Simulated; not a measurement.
# Single-point calculation of Cu3Rh

System: Cu3Rh (I4/mmm, 4 atoms in the cell).
Method: DFT r2SCAN, scalar-relativistic, plane waves, PAW, no spin polarisation.

The structure derives from a Materials Project entry. Figures and captions count atoms from 1; the log counts them from 0 in places.

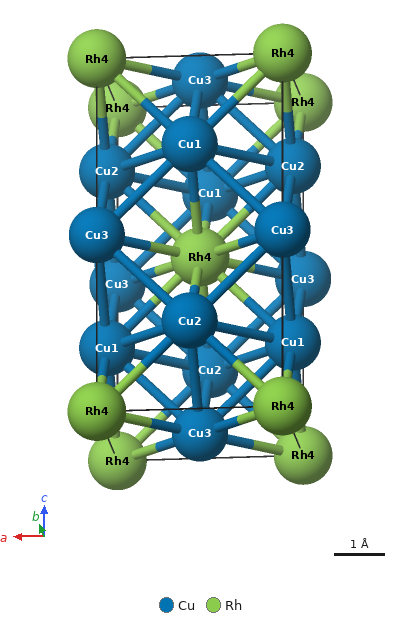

*The structure as given in the input (ball-and-stick view of the cell 2 times as large as that of the calculation, set on its symmetry axes, seen at an oblique angle; atoms are numbered from 1 in the order of the input).*

Near neighbours in the crystal (not all of them lie inside the picture): Cu has 8 Cu at 2.62 to 2.65 Å and 4 Rh at 2.62 to 2.65 Å; Rh has 12 Cu at 2.62 to 2.65 Å.

## Input file
```yaml
crystal:
  lattice:
    - [3.7468470977, 0.0, 0.0]
    - [0.0, 3.7468470977, 0.0]
    - [-1.8734235489, -1.8734235489, 3.6712464776]
  atoms:
    - { symbol: Cu, position: [0.25, 0.75, 0.5] }
    - { symbol: Cu, position: [0.75, 0.25, 0.5] }
    - { symbol: Cu, position: [0.5, 0.5, 0.0] }
    - { symbol: Rh, position: [0.0, 0.0, 0.0] }
basis:
  ecutwfc: 500
  fft_grid_basis: typed
kpoints:
  mp_grid: { grid: [10, 10, 10] }
hamiltonian:
  xc: r2scan
  pseudopotentials: { kind: paw }
scf:
  occupations: { method: gaussian, width: 0.05 }
output:
  forces: true
  stress: true
  eigenvalues: true
  bader: true
  write_density: true
  volumetric_format: npy
  elf: true
```

Launch command:
```bash
dft run input.yaml --threads 1 --pin off --max-ram 2560MiB --backend cpu --events-out ev --progress --plain --runs-dir out
```

## Log
```
Engine: dft, aarch64-unknown-linux-gnu
Pseudopotentials: kind: paw
Pseudopotential: Cu, paw, valence charge 19, recommended cutoff 500 eV (meta_gga), Cu.paw
Pseudopotential: Rh, paw, valence charge 17, recommended cutoff 500 eV (meta_gga), Rh.paw
Functional definition: r2SCAN
  parameter k0 = 0.174
  parameter k1 = 0.065
  parameter a1 = 4.9479
  exchange = r2scan_x(k0 = k0, k1 = k1, a1 = a1)
  correlation = r2scan_c
Crystal: 4 atoms, lattice volume = 51.540 Å³
Basis set: ecut = 500 eV, 1313 PW (Γ), exchange–correlation on 120×120×144 points (64 copies of the dense FFT grid, shifted against one another)
Bands: 45, of which v1, the nominal top of the filled ones, is band 37 counted from 1 (36 counted from 0)
Symmetry: 16 space group operations
Space group: I4/mmm (ITA 139), of the structure as read, at distance tolerance 3.7e-5 Å
k-points: 102 of 1000
Non-local potential: Cu, projectors of the file, l = 0: 3, l = 1: 2, l = 2: 3, l = 3: 1
Non-local potential: Rh, projectors of the file, l = 0: 3, l = 1: 2, l = 2: 2, l = 3: 1
PAW form: soft (Blöchl's): semilocal exchange-correlation on the pseudo side does not see the compensation charge
PAW frozen core: Cu, regenerated for the run's functional (the file was generated under x = pbe(κ = 0.804, μ = 0.2195149727645171), c = pbe(β = 0.06672455060314922))
PAW frozen core: Rh, regenerated for the run's functional (the file was generated under x = pbe(κ = 0.804, μ = 0.2195149727645171), c = pbe(β = 0.06672455060314922))
PAW one-centre angular grid: Cu, 590 points (default); XC on 160 Gauss nodes
PAW one-centre angular grid: Rh, 590 points (default); XC on 160 Gauss nodes
Initial density: superposition of atomic densities (neutral atoms: chi_scale 0, normalization atom), corrected by the library's trained network
Initial wavefunctions: pseudopotential atomic-orbital guess
Functional: x = r2scan, c = r2scan; τ floored in thin density (d = 2e-4 eV/Å³)
SCF iter   1: F=—  HF=-26308.817191 eV  |F-HF|=—  |Δ(HF+E_count)|=         —  Δρ=4.48e-2  dr2=5.73e-1  dr2_τ=7.75e-3  ethr=1.77e-3  ⟨swp⟩=5.7  Hψ=15203  notcnv=0  defer=52
preconditioner: auto → Kerker (q_TF=auto, 2.898 Å⁻¹)  [metal: Δε(μ)=0.008 eV  Ē_g=9.861 eV  σ=0.050 eV  W_gap=0.09  n_scr=14 (ndim 8)  ℏωp=33.5 eV  f_vac=0.000  D(μ)=1.75/eV (n_scr^D=14)]
SCF iter   2: F=—  HF=-26308.804774 eV  |F-HF|=—  |Δ(HF+E_count)|=   1.24e-2  Δρ=2.68e-2  dr2=2.88e-1  dr2_τ=1.28e-2  ethr=7.75e-4  ⟨swp⟩=2.0  Hψ=7958  notcnv=0  defer=236
SCF iter   3: F=—  HF=-26308.743564 eV  |F-HF|=—  |Δ(HF+E_count)|=   6.12e-2  Δρ=1.28e-2  dr2=4.94e-2  dr2_τ=2.00e-3  ethr=3.89e-4  ⟨swp⟩=2.0  Hψ=6917  notcnv=0  defer=236
SCF iter   4: F=—  HF=-26308.735178 eV  |F-HF|=—  |Δ(HF+E_count)|=   8.39e-3  Δρ=2.98e-3  dr2=3.86e-3  dr2_τ=1.91e-4  ethr=6.68e-5  ⟨swp⟩=1.7  Hψ=5581  notcnv=0  defer=236
SCF iter   5: F=—  HF=-26308.734776 eV  |F-HF|=—  |Δ(HF+E_count)|=   4.02e-4  Δρ=1.76e-3  dr2=8.07e-4  dr2_τ=2.01e-5  ethr=5.22e-6  ⟨swp⟩=2.0  Hψ=5827  notcnv=0  defer=236
SCF iter   6: F=—  HF=-26308.735976 eV  |F-HF|=—  |Δ(HF+E_count)|=   1.20e-3  Δρ=3.37e-3  dr2=3.98e-3  dr2_τ=2.37e-5  ethr=1.09e-6  ⟨swp⟩=2.0  Hψ=8311  notcnv=0  defer=236  recentre
SCF iter   7: F=—  HF=-26308.735500 eV  |F-HF|=—  |Δ(HF+E_count)|=   4.76e-4  Δρ=6.18e-4  dr2=9.90e-5  dr2_τ=3.22e-6  ethr=1.09e-6  ⟨swp⟩=2.1  Hψ=7145  notcnv=0  defer=236
SCF iter   8: F=—  HF=-26308.735505 eV  |F-HF|=—  |Δ(HF+E_count)|=   5.00e-6  Δρ=9.09e-5  dr2=4.30e-6  dr2_τ=2.56e-7  ethr=1.34e-7  ⟨swp⟩=2.0  Hψ=6294  notcnv=0  defer=236
SCF iter   9: F=—  HF=-26308.735508 eV  |F-HF|=—  |Δ(HF+E_count)|=   3.47e-6  Δρ=6.70e-5  dr2=1.85e-6  dr2_τ=4.42e-8  ethr=5.81e-9  ⟨swp⟩=2.0  Hψ=7748  notcnv=0  defer=236
SCF iter  10: F=—  HF=-26308.735509 eV  |F-HF|=—  |Δ(HF+E_count)|=   9.49e-7  Δρ=2.02e-5  dr2=1.14e-7  dr2_τ=5.95e-9  ethr=2.50e-9  ⟨swp⟩=2.0  Hψ=6433  notcnv=0  defer=236
SCF iter  11: F=-26308.735509 eV  HF=-26308.735510 eV  |F-HF|=8.72e-8  |Δ(HF+E_count)|=   1.50e-7  Δρ=1.46e-5  dr2=9.64e-8  dr2_τ=2.09e-9  ethr=1.35e-10  ⟨swp⟩=8.2  Hψ=18604  notcnv=0
SCF 1 converged in 11 iterations: F = -26308.735509 eV  dr2 = 9.64e-8
  greatest PAW one-centre occupation: 1.000 electrons in one spin orbital (limit 2), on the Rh atom at site 3 (counted from 0), in its partial waves of l = 1
```

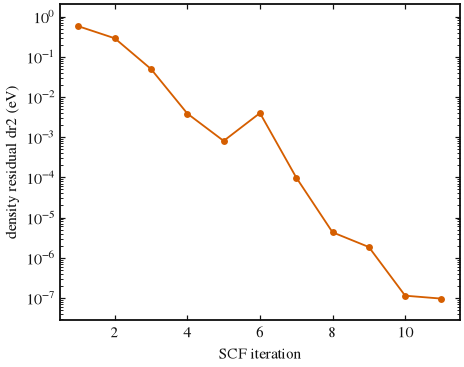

*Convergence of the self-consistent field: density residual dr2 against the SCF iteration.*

The residual comes down, with one marked jump up, by a factor of about 5, at step 6.

```
SCF converged after 11 iterations
Free energy (F): -26308.735509 eV
Harris-Foulkes:  -26308.735510 eV  (|F-HF|=8.72e-8)
Internal energy: -26308.732247 eV  (E = F + TS)
E sigma→0 (E₀):  -26308.733878 eV
Entropy (-TS):   -0.003262 eV (-0.816 meV/atom)
Fermi energy:    16.714381 eV
--- Per-component energies (eV) ---
  E_band       = -1302.865986
  E_kinetic    = 1471.286958
  E_local      = -14192.018292  (includes V_loc(G=0)·N_el)
  E_nonlocal   = 1546.952234
  E_hartree    = 6131.469912
  E_xc         = -465.879930
  E_vxc        = -684.486122  (∫ρ·V_xc dr)
  E_paw        = -8642.704613  (= ΣΔE_a)
  E_vpaw       = -1755.396548  (= ΣTr[D̂ρ^β])
  E_aug_tail   = 0.000985  (compensation charges beyond the density's cutoff)
  E_vtau       = 47.867383  (kinetic-family band-sum trace: ∫τ·v_τ [+ j·A + Jᵃ·Aᵃ] dr)
  E_ewald      = -12156.566218
  E_core_change = -1.273283  (= ΣΔE_core)
  E_smearing   = -0.003262  (= −TS)
  E_closure    = -0.000000  (closes the sum)
  Σ components = -26308.735509   (vs F -26308.735509, Δ=0.00e0)
--- Forces (eV/Å), atoms counted from 1 ---
  atom   1  Cu     0.00000000    -0.00000000    -0.00000000
  atom   2  Cu    -0.00000000     0.00000000     0.00000000
  atom   3  Cu     0.00000000     0.00000000     0.00000000
  atom   4  Rh    -0.00000000     0.00000000     0.00000000
  max |Σ_I F_I| component: 1.11e-16 eV/Å
--- Stress (GPa, compression-positive) ---
       -9.272170       0.000000       0.000000
        0.000000      -9.272170       0.000000
        0.000000       0.000000      -9.683426
  P = ⅓ Tr σ = -9.4093 GPa (-94.093 kbar)
--- Band table (eV; the first three rows and the last of 102) ---
  k-point 0: bands = ["-99.2887", "-99.2827", "-99.2538", "-63.1983", "-55.1383", "-55.1228", "-55.1228", "-55.1184", "-55.0952", "-55.0952", "-55.0733", "-55.0692", "-55.0692", "-30.3639", "-30.3639", "-30.2229", "8.1299", "12.0345", "12.4860", "12.6405", "13.1302", "13.4709", "13.4709", "13.6679", "13.6679", "14.0833", "14.0833", "14.1762", "14.7172", "14.8175", "14.8745", "15.4069", "15.9410", "16.0052", "16.1676", "16.1676", "16.8981", "19.3553", "23.9746", "23.9746", "24.5765", "24.5765", "24.8673", "25.7879", "25.9752"]
  k-point 1: bands = ["-99.2887", "-99.2827", "-99.2538", "-63.1983", "-55.1373", "-55.1234", "-55.1234", "-55.1184", "-55.0945", "-55.0945", "-55.0743", "-55.0693", "-55.0693", "-30.3639", "-30.3639", "-30.2231", "8.2587", "12.0382", "12.5251", "12.5285", "13.0372", "13.1755", "13.1755", "14.0209", "14.0209", "14.1347", "14.1403", "14.1403", "14.7906", "14.8191", "14.8981", "15.4068", "15.9498", "16.0158", "16.1180", "16.1180", "16.8916", "18.7708", "22.8788", "22.8788", "24.9379", "25.6008", "25.6759", "25.6759", "26.7506"]
  k-point 2: bands = ["-99.2885", "-99.2827", "-99.2540", "-63.1984", "-55.1344", "-55.1248", "-55.1248", "-55.1183", "-55.0928", "-55.0928", "-55.0773", "-55.0696", "-55.0696", "-30.3639", "-30.3639", "-30.2238", "8.6385", "12.0161", "12.2764", "12.6391", "12.8369", "12.8867", "12.8867", "14.0143", "14.1858", "14.1858", "14.5786", "14.5786", "14.7863", "14.8819", "15.0092", "15.4066", "15.9122", "16.0071", "16.0071", "16.0521", "16.8751", "17.6014", "21.5789", "21.5789", "25.1132", "25.4879", "27.0076", "27.0076", "28.0064"]
  k-point 101: bands = ["-99.2854", "-99.2854", "-99.2543", "-63.1977", "-55.1365", "-55.1282", "-55.1263", "-55.1251", "-55.0857", "-55.0857", "-55.0765", "-55.0723", "-55.0694", "-30.3731", "-30.3727", "-30.2224", "11.7277", "11.8867", "12.1555", "12.7105", "13.8863", "13.9356", "13.9697", "14.0755", "14.1104", "14.1268", "14.1909", "14.2606", "14.3020", "14.3711", "14.7542", "14.7824", "15.1070", "15.8780", "16.0019", "16.2962", "16.7197", "16.7591", "17.8611", "18.3310", "23.5076", "23.5232", "24.8087", "24.8562", "32.4143"]
--- Bader charges: 4 sites ---
  site symbol  charge [e]  shift [e]
     0     Cu      0.1276     0.0019
     1     Cu      0.1276     0.0019
     2     Cu      0.1098     0.0014
     3     Rh     -0.3650     0.0052
  estimated error of the sums over rays = 5.1e-4 e
```

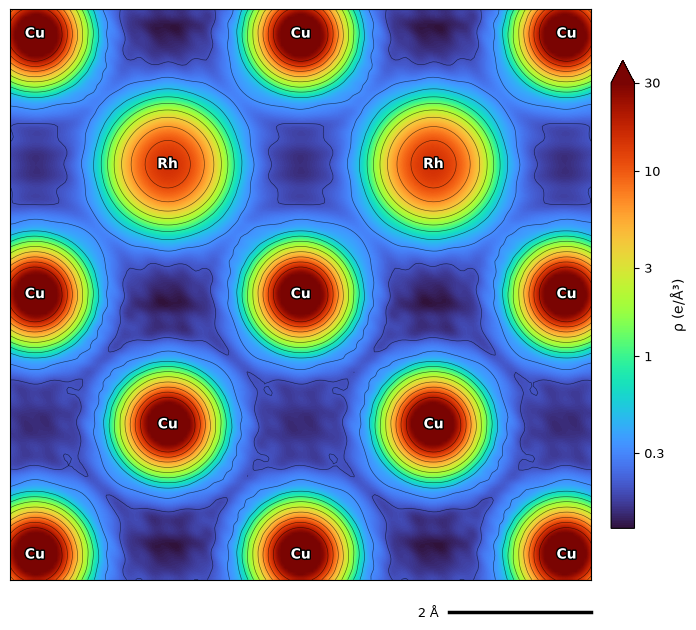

*Valence electron density on the (100) plane of the conventional cell.*

Cu–Cu (2.62 Å): the density is about 0.2 e/Å³ at the midpoint. Cu–Rh (2.62 Å): ρ is about 0.3 e/Å³ halfway. Away from the nuclei the density in this plane falls to 0.12 e/Å³ at its lowest. In a PAW calculation such maps are meaningful between the atoms, not at the nuclei.

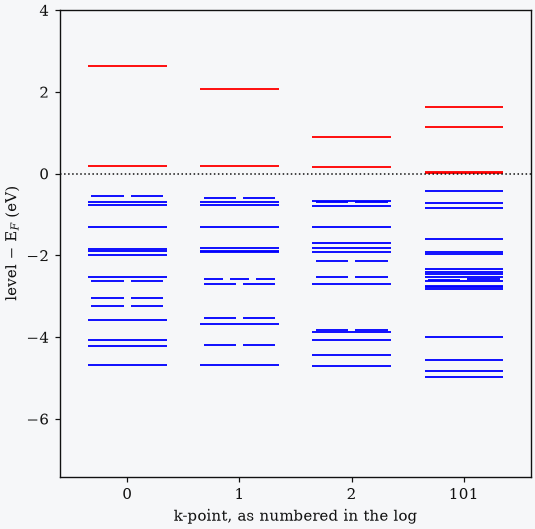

*Kohn–Sham levels near the Fermi level (dotted) at the few k-points that the log prints; levels within 0.02 eV of each other stand side by side.*

The system is metallic on the full mesh.

## Key numbers

```json
{"quantity": "outcome", "value": "converged"}
{"quantity": "space group (tolerance 0.01 Å)", "value": "I4/mmm (139)"}
{"quantity": "electrons treated", "value": "74"}
{"quantity": "free energy", "value": "−26308.7355 eV"}
{"quantity": "Fermi energy", "value": "16.714 eV"}
{"quantity": "gap on the k-point mesh", "value": "none (metallic)"}
{"quantity": "pressure", "value": "−9.41 GPa"}
{"quantity": "largest force (length of the vector)", "value": "under 0.001 eV/Å"}
{"quantity": "hardware", "value": "1 thread of Arm Neoverse N1, 98 GiB of memory available, shared host"}
{"quantity": "wall time", "value": "2 min"}
{"quantity": "peak memory", "value": "0.61 GiB"}
```

## Notes

The cell is under a tension of 9.4 GPa at this level, so it is not at its equilibrium volume.
